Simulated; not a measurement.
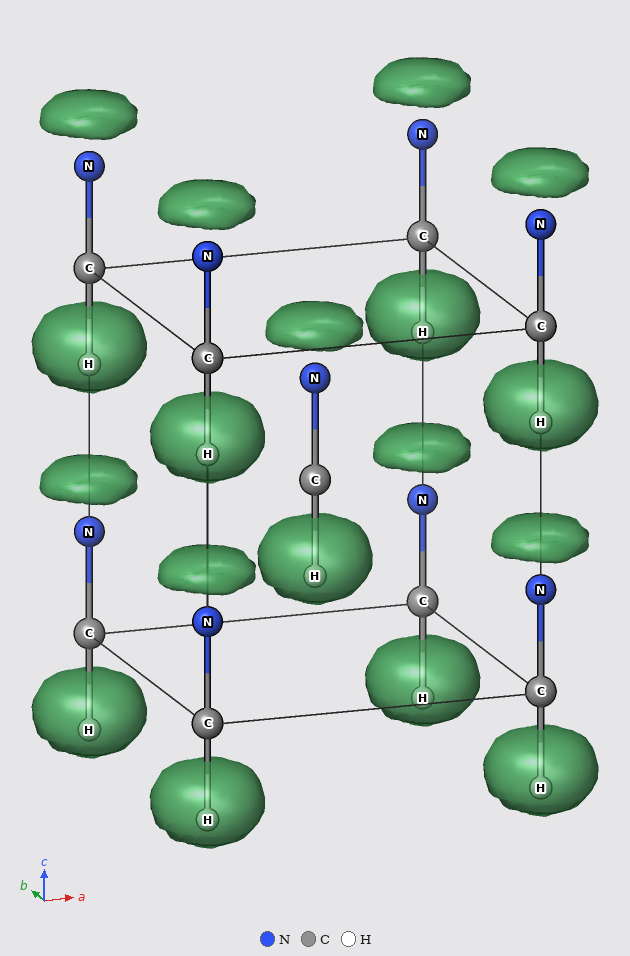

HCN. Isosurface of the ELF at 0.9 (green), seen slightly off an axis. Core shells and regions of very low density are left out. Sticks mark near contacts.

Space group I4mm; a cell that goes back to a database of computed crystals (as listed there, or changed since), not necessarily the ambient phase; computed pressure about 5 GPa in this cell.

Method: Kohn-Sham DFT of a periodic cell, PBE, built-in PAW.

Core electrons are frozen (PAW), and the valence fields are smoothed inside the atomic spheres.

**Describe the localisation domains.**

The surface consists of two regions around hydrogen nuclei and two lobes on N, pointing away from the bonds (lone pairs), counted in one cell of 6 atoms. Regions shared between cells count once. Profiles from the grid: C–H (1.09 Å): the ELF peaks at about 1 between the atoms; an ordinary covalent bond to hydrogen. C–N (1.16 Å): the ELF peaks at about 0.85 between the atoms (inside overlapping PAW spheres, so only a guide); a multiple bond.

The PBE cell relaxation behind this (3 atoms in its input) took 23 s of wall time on 2 threads of Arm Neoverse V1, with a peak memory of 0.33 GiB. The host was shared with other jobs. The program was a development build.
